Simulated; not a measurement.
# How the atoms sit in Hg

Hg in the trigonal space group R3̄m, with a = 3.468 Å and c = 6.518 Å. This is the relaxed structure, by LDA.

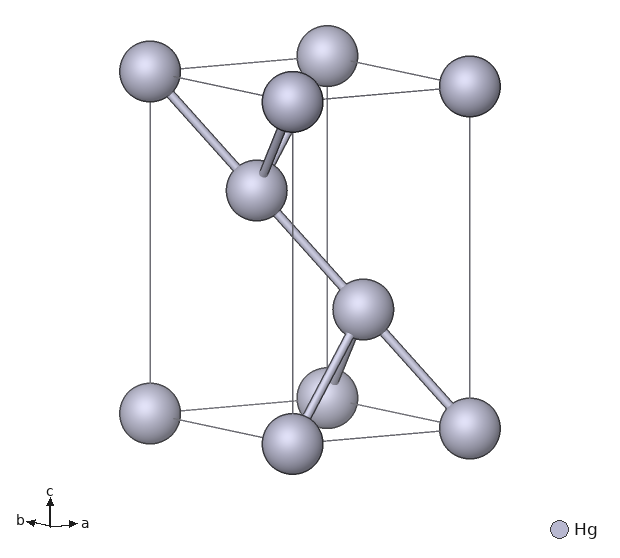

The frame is the conventional cell.

Each Hg has six Hg neighbours, 2.95 Å away. Six more follow at 3.47 Å.

With 3 formula units in a cell of 67.9 Å³ the density is 14.72 g/cm³.

The run (cell relaxation, LDA, Hg, 1 atom, k-mesh 14×14×14, cutoff 420 eV) took 11 s on 2 threads of Arm Neoverse V2, shared host.
